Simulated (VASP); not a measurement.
# Electron bands of AgI

AgI in the cubic space group Fm3̄m; a = 6.169 Å. These bands were calculated in VASP with the LDA functional (12 × 12 × 12 k-points). Zero is the top of the valence band.

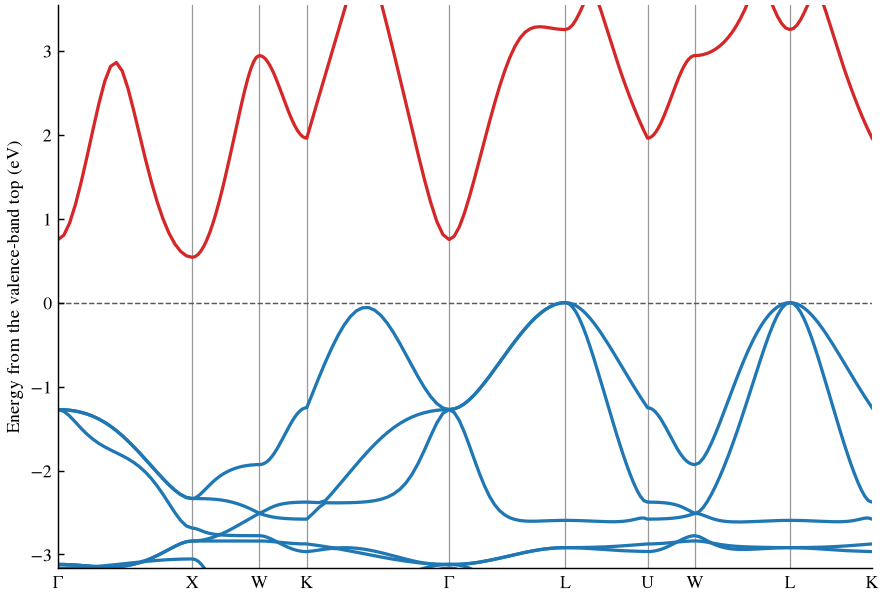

Along this path the valence-band top lies at L and the conduction-band bottom at X. That makes an indirect gap of 0.54 eV. Vertical transitions start at 2.02 eV, at Γ. Spin–orbit coupling is left out; with I in the crystal it would split and shift some of these bands, gaps included. The structure is taken as given: this run doesn't tell whether it is the form that the compound takes at room conditions.

| point | highest filled (eV) | lowest empty (eV) | difference (eV) |
| --- | --- | --- | --- |
| Γ | −1.27 | 0.75 | 2.02 |
| X | −2.33 | 0.54 | 2.87 |
| W | −1.93 | 2.94 | 4.87 |
| K | −1.25 | 1.96 | 3.21 |
| L | 0.00 | 3.25 | 3.25 |
| U | −1.25 | 1.96 | 3.21 |

Run time: 15 s on 4 MPI ranks of Intel Xeon 6975P-C (Granite Rapids), shared host (VASP, SCF and bands, LDA, AgI, 2 atoms, k-mesh 12×12×12, cutoff 400 eV).
